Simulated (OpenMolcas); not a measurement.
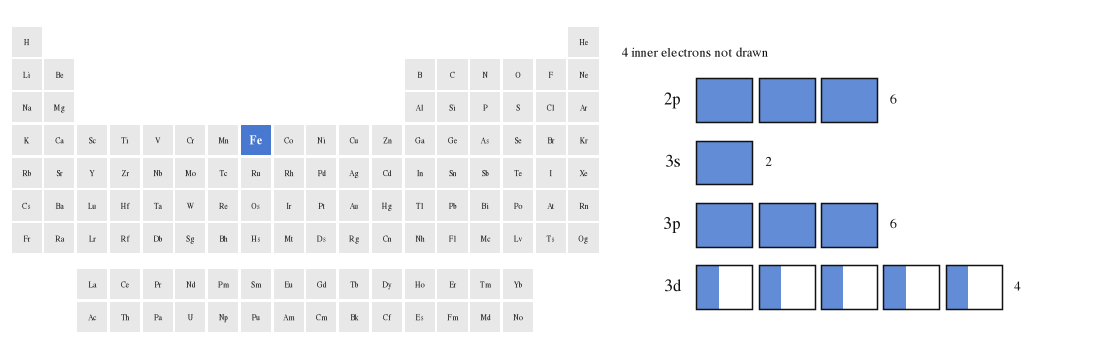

Fig. 1: Left, the place of iron in the periodic table; right, the outer shells of the leading configuration of the lowest level: a box for each of the 2l + 1 orbitals, shaded by the share of the shell that is filled, with the electron count at the right.

## Run report: Fe⁴⁺, multiconfigurational calculation (part 1 of 2)

- system: Fe⁴⁺, among 2 point charges of −2.5 e at 2.09 Å, linear (D∞h), whose field is part of the energies.
- method: state-averaged CASSCF, active space 4 electrons in the shell 3d, basis ANO-RCC-VDZP, DKH2 scalar Hamiltonian, spin-orbit coupling by RASSI with atomic mean-field integrals (OpenMolcas)

Key numbers:

```
                                 quantity                      value
                                  outcome                  converged
      energy of the lowest spin-free term        −1272.58978 hartree
    energy of the lowest spin-orbit level        −1272.59044 hartree
largest spread among components of a term                   0.0 cm⁻¹
                                 hardware  1 CPU thread, shared host
                                wall time                       55 s
```

Remarks:

Without dynamic correlation the splittings between terms come out too large, often by 20 to 50 %. Limits: point charges lack covalency, field too small at true ligand charges; small active space favours high spin, ground spin may be wrong.

The input:
```
&GATEWAY
Coord
1

Fe 0.0 0.0 0.0
Basis=ANO-RCC-VDZP
Group=XYZ
NoMove
AngMom=0.0 0.0 0.0
AMFI
XField
1 Angstrom 0
0.000000 0.000000 2.090000 -2.500000
&SEWARD
&RASSCF
FileOrb=start.orb
Symmetry=1
Spin=5
nActEl=4 0 0
Inactive=3 6
Ras2=5 0
CIRoot=5 5 1
SDav=5
CIMx=300
Iter=120 100
PrWF=0.3
OrbListing=Nothing
MaxOrb=0
>>> COPY $Project.JobIph JOB001
&RASSCF
FileOrb=start.orb
Symmetry=1
Spin=3
nActEl=4 0 0
Inactive=3 6
Ras2=5 0
CIRoot=45 45 1
SDav=45
CIMx=300
Iter=120 100
PrWF=0.3
OrbListing=Nothing
MaxOrb=0
>>> COPY $Project.JobIph JOB002
&RASSCF
FileOrb=start.orb
Symmetry=1
Spin=1
nActEl=4 0 0
Inactive=3 6
Ras2=5 0
CIRoot=50 50 1
SDav=50
CIMx=300
Iter=120 100
PrWF=0.3
OrbListing=Nothing
MaxOrb=0
>>> COPY $Project.JobIph JOB003
&RASSI
NrOfJobIphs=3 5 45 50
1 2 3 4 5
1 2 3 4 5 6 7 8 9 10 11 12 13 14 15 16 17 18 19 20 21 22 23 24 25 26 27
28 29 30 31 32 33 34 35 36 37 38 39 40 41 42 43 44 45
1 2 3 4 5 6 7 8 9 10 11 12 13 14 15 16 17 18 19 20 21 22 23 24 25 26 27
28 29 30 31 32 33 34 35 36 37 38 39 40 41 42 43 44 45 46 47 48 49 50
IphNames
JOB001
JOB002
JOB003
EJob
SpinOrbit
DIPRint=1.0
SOCoupling=1000.0
Subsets=2
Property=9
'ANGMOM' 1 'ANGMOM' 2 'ANGMOM' 3 'MLTPL  1' 1 'MLTPL  1' 2 'MLTPL  1' 3
'AMFI' 1 'AMFI' 2 'AMFI' 3
SOProperty=3
'ANGMOM' 1 'ANGMOM' 2 'ANGMOM' 3
```

The file start.orb holds starting orbitals from an earlier step. A driver script formed the levels outside the program, from RASSI's spin-orbit matrix and the active-space energies, averaged over the components of each term or state.

The program's output (extracts):
```
--- SEWARD ---
Basis set label: FE.ANO-RCC...5S4P2D1F.

      Electronic valence basis set:
      ------------------
      Associated Effective Charge  26.000000 au
      Associated Actual Charge     26.000000 au
      Nuclear Model: Point charge

      Shell  nPrim  nBasis  Cartesian Spherical Contaminant
         s      21       5        X
         p      15       4        X
         d      10       2                 X
         f       6       1                 X
                  Relativistic Douglas-Kroll-Hess integrals:
                    - DKH order of Hamiltonian: 2
                    - DKH order of Properties : 0
                  Atomic mean-field integrals
--- RASSCF ---
Wave function specifications:
      -----------------------------

      Number of closed shell electrons          18
      Number of electrons in active shells       4
      Max number of holes in RAS1 space          0
      Max nr of electrons in RAS3 space          0
      Number of inactive orbitals                9
      Number of active orbitals                  5
      Number of secondary orbitals              20
      Spin quantum number                      2.0
      State symmetry                             1
Orbital specifications:
      -----------------------

      Symmetry species                           1   2
                                                ag  au
      Frozen orbitals                            0   0
      Inactive orbitals                          3   6
      Active orbitals                            5   0
      RAS1 orbitals                              0   0
      RAS2 orbitals                              5   0
      RAS3 orbitals                              0   0
      Secondary orbitals                         7  13
      Deleted orbitals                           0   0
      Number of basis functions                 15  19
      Number of CSFs                             5
      Number of root(s) required                 5
      Iter CI   SX   CI       RASSCF       Energy    max ROT     max BLB   max BLB  Level Ln srch  Step   QN
          iter iter root      energy       change     param      element    value   shift minimum  type update
 Nr of preliminary CI iterations:   1
      Total energies have been shifted. Add                -1000.00 au
        1   1    7    0  -271.96925769    0.00E+00  -2.39E-01*   6  12 2 -6.85E-01*  0.00   0.00    SX    NO
        2   1    7    0  -272.54752718   -5.78E-01*  2.72E-02    5  11 2  2.40E-01*  0.00   0.00    SX    NO
        3   1    6    0  -272.56326308   -1.57E-02* -2.16E-02    6  12 2 -3.93E-02*  0.00   0.00    SX    NO
        4   1    6    0  -272.56499155   -1.73E-03*  9.23E-03    5  11 2  2.31E-02*  0.00   0.00    SX    NO
        5   1    6    0  -272.56534559   -3.54E-04*  2.98E-03    6  12 2 -1.04E-02*  0.00   0.68    QN   YES
        6   1    5    0  -272.56545220   -1.07E-04*  1.20E-04    6  12 2 -1.76E-04*  0.00   1.02    QN   YES
        7   1    4    0  -272.56545226   -5.49E-08*  4.49E-05    6  10 1 -4.92E-05   0.00   0.86    QN   YES
        8   1    4    0  -272.56545226   -3.43E-09  -6.61E-06    6   9 1  6.64E-06   0.00   0.88    QN   YES
      Convergence after  8 iterations
        9   1    4    0  -272.56545226   -1.01E-10  -6.61E-06    6  12 2 -5.86E-07   0.00   0.88    QN   YES
      Natural orbitals and occupation numbers for root  1
      sym 1:   1.000000   0.000000   1.000000   1.000000   1.000000
      Natural orbitals and occupation numbers for root  2
      sym 1:   1.000000   1.000000   1.000000   0.000000   1.000000
      Natural orbitals and occupation numbers for root  3
      sym 1:   1.000000   0.000000   1.000000   1.000000   1.000000
::    RASSCF root number  1 Total energy:  -1272.58978099
::    RASSCF root number  2 Total energy:  -1272.57474309
::    RASSCF root number  3 Total energy:  -1272.57474309
::    RASSCF root number  4 Total energy:  -1272.54399706
::    RASSCF root number  5 Total energy:  -1272.54399706
--- RASSCF ---
Wave function specifications:
      -----------------------------

      Number of closed shell electrons          18
      Number of electrons in active shells       4
      Max number of holes in RAS1 space          0
      Max nr of electrons in RAS3 space          0
      Number of inactive orbitals                9
      Number of active orbitals                  5
      Number of secondary orbitals              20
      Spin quantum number                      1.0
      State symmetry                             1
Orbital specifications:
      -----------------------

      Symmetry species                           1   2
                                                ag  au
      Frozen orbitals                            0   0
      Inactive orbitals                          3   6
      Active orbitals                            5   0
      RAS1 orbitals                              0   0
      RAS2 orbitals                              5   0
      RAS3 orbitals                              0   0
      Secondary orbitals                         7  13
      Deleted orbitals                           0   0
      Number of basis functions                 15  19
      Number of CSFs                            45
      Number of root(s) required                45
      Iter CI   SX   CI       RASSCF       Energy    max ROT     max BLB   max BLB  Level Ln srch  Step   QN
          iter iter root      energy       change     param      element    value   shift minimum  type update
 Nr of preliminary CI iterations:   1
      Total energies have been shifted. Add                -1000.00 au
        1   1    7    0  -272.37904620    0.00E+00   1.45E-02    8  15 1 -1.72E-02*  0.00   0.00    SX    NO
        2   1    6    0  -272.37986267   -8.16E-04* -4.75E-03    6  12 2 -1.40E-02*  0.00   0.00    SX    NO
        3   1    6    0  -272.37996616   -1.03E-04*  2.36E-03    6  12 2  5.36E-03*  0.00   0.00    SX    NO
        4   1    5    0  -272.37998753   -2.14E-05*  1.08E-03    6  12 2 -2.56E-03*  0.00   0.00    SX    NO
        5   1    5    0  -272.37999213   -4.59E-06* -3.40E-04    6  12 2  1.18E-03*  0.00   0.68    QN   YES
        6   1    3    0  -272.37999338   -1.25E-06*  1.85E-06    5  10 1  1.77E-06   0.00   1.00    QN   YES
        7   1    3    0  -272.37999338   -1.18E-11  -4.83E-07    5  10 1 -6.17E-07   0.00   0.83    QN   YES
      Convergence after  7 iterations
        8   1    3    0  -272.37999338    2.27E-12  -4.83E-07    5   7 2  9.32E-09   0.00   0.83    QN   YES
      Natural orbitals and occupation numbers for root  1
      sym 1:   0.071041   1.000000   0.964479   1.000000   0.964479
      Natural orbitals and occupation numbers for root  2
      sym 1:   0.071041   1.000000   0.964479   1.000000   0.964479
      Natural orbitals and occupation numbers for root  3
      sym 1:   0.279716   0.804135   1.056007   0.804135   1.056007
::    RASSCF root number  1 Total energy:  -1272.46122357
::    RASSCF root number  2 Total energy:  -1272.46122357
::    RASSCF root number  3 Total energy:  -1272.45864131
::    RASSCF root number  4 Total energy:  -1272.45864131
::    RASSCF root number  5 Total energy:  -1272.45527703
::    RASSCF root number  6 Total energy:  -1272.45527703
::    RASSCF root number  7 Total energy:  -1272.45100924
::    RASSCF root number  8 Total energy:  -1272.45100924
::    RASSCF root number  9 Total energy:  -1272.44488648
::    RASSCF root number 10 Total energy:  -1272.44322797
::    RASSCF root number 11 Total energy:  -1272.44322797
::    RASSCF root number 12 Total energy:  -1272.44171856
::    RASSCF root number 13 Total energy:  -1272.44171856
::    RASSCF root number 14 Total energy:  -1272.44109434
::    RASSCF root number 15 Total energy:  -1272.44109434
::    RASSCF root number 16 Total energy:  -1272.43625881
::    RASSCF root number 17 Total energy:  -1272.43106719
::    RASSCF root number 18 Total energy:  -1272.43106719
::    RASSCF root number 19 Total energy:  -1272.42797964
::    RASSCF root number 20 Total energy:  -1272.42797964
::    RASSCF root number 21 Total energy:  -1272.42694649
::    RASSCF root number 22 Total energy:  -1272.41605859
::    RASSCF root number 23 Total energy:  -1272.41436406
::    RASSCF root number 24 Total energy:  -1272.41436406
::    RASSCF root number 25 Total energy:  -1272.40196208
::    RASSCF root number 26 Total energy:  -1272.40196208
::    RASSCF root number 27 Total energy:  -1272.39824008
::    RASSCF root number 28 Total energy:  -1272.39824008
::    RASSCF root number 29 Total energy:  -1272.39757292
::    RASSCF root number 30 Total energy:  -1272.39757292
--- RASSCF ---
Wave function specifications:
      -----------------------------

      Number of closed shell electrons          18
      Number of electrons in active shells       4
      Max number of holes in RAS1 space          0
      Max nr of electrons in RAS3 space          0
      Number of inactive orbitals                9
      Number of active orbitals                  5
      Number of secondary orbitals              20
      Spin quantum number                      0.0
      State symmetry                             1
Orbital specifications:
      -----------------------

      Symmetry species                           1   2
                                                ag  au
      Frozen orbitals                            0   0
      Inactive orbitals                          3   6
      Active orbitals                            5   0
      RAS1 orbitals                              0   0
      RAS2 orbitals                              5   0
      RAS3 orbitals                              0   0
      Secondary orbitals                         7  13
      Deleted orbitals                           0   0
      Number of basis functions                 15  19
      Number of CSFs                            50
      Number of root(s) required                50
      Iter CI   SX   CI       RASSCF       Energy    max ROT     max BLB   max BLB  Level Ln srch  Step   QN
          iter iter root      energy       change     param      element    value   shift minimum  type update
 Nr of preliminary CI iterations:   1
      Total energies have been shifted. Add                -1000.00 au
        1   1    6    0  -272.28774489    0.00E+00   5.68E-03    6  11 1 -6.78E-03*  0.00   0.00    SX    NO
        2   1    6    0  -272.28795812   -2.13E-04* -1.85E-03    6  12 2 -7.17E-03*  0.00   0.00    SX    NO
        3   1    5    0  -272.28798414   -2.60E-05* -9.18E-04    6  12 2  2.67E-03*  0.00   0.00    SX    NO
        4   1    5    0  -272.28798940   -5.27E-06* -4.13E-04    6  12 2 -1.27E-03*  0.00   0.00    SX    NO
        5   1    5    0  -272.28799051   -1.10E-06* -1.30E-04    6  12 2  5.78E-04*  0.00   0.69    QN   YES
        6   1    3    0  -272.28799080   -2.92E-07*  3.02E-07    4  10 1  2.91E-07   0.00   1.00    QN   YES
        7   1    2    0  -272.28799080   -2.05E-12   6.56E-08    4  10 1 -8.30E-08   0.00   0.98    QN   YES
      Convergence after  7 iterations
        8   1    2    0  -272.28799080    1.14E-12   6.56E-08    4  13 1  1.32E-08   0.00   0.98    QN   YES
      Natural orbitals and occupation numbers for root  1
      sym 1:   1.000000   1.000000   0.000000   1.000000   1.000000
      Natural orbitals and occupation numbers for root  2
      sym 1:   1.000000   1.000000   0.000000   1.000000   1.000000
      Natural orbitals and occupation numbers for root  3
      sym 1:   1.005457   1.005457   0.871939   0.871939   0.245208
::    RASSCF root number  1 Total energy:  -1272.40847693
::    RASSCF root number  2 Total energy:  -1272.40847693
::    RASSCF root number  3 Total energy:  -1272.39347575
::    RASSCF root number  4 Total energy:  -1272.39332871
::    RASSCF root number  5 Total energy:  -1272.39332871
::    RASSCF root number  6 Total energy:  -1272.39187523
::    RASSCF root number  7 Total energy:  -1272.39187523
::    RASSCF root number  8 Total energy:  -1272.38810727
::    RASSCF root number  9 Total energy:  -1272.38810727
::    RASSCF root number 10 Total energy:  -1272.38515521
::    RASSCF root number 11 Total energy:  -1272.38515521
::    RASSCF root number 12 Total energy:  -1272.38251202
::    RASSCF root number 13 Total energy:  -1272.38251202
::    RASSCF root number 14 Total energy:  -1272.37578987
::    RASSCF root number 15 Total energy:  -1272.37578987
::    RASSCF root number 16 Total energy:  -1272.37318483
::    RASSCF root number 17 Total energy:  -1272.37318483
::    RASSCF root number 18 Total energy:  -1272.36971337
::    RASSCF root number 19 Total energy:  -1272.36951075
::    RASSCF root number 20 Total energy:  -1272.36951075
::    RASSCF root number 21 Total energy:  -1272.36347989
::    RASSCF root number 22 Total energy:  -1272.36347989
::    RASSCF root number 23 Total energy:  -1272.35198619
::    RASSCF root number 24 Total energy:  -1272.35198619
::    RASSCF root number 25 Total energy:  -1272.35117731
::    RASSCF root number 26 Total energy:  -1272.32346982
::    RASSCF root number 27 Total energy:  -1272.32346982
::    RASSCF root number 28 Total energy:  -1272.32257783
::    RASSCF root number 29 Total energy:  -1272.32257783
::    RASSCF root number 30 Total energy:  -1272.30623980
```

(Continued in part 2.)
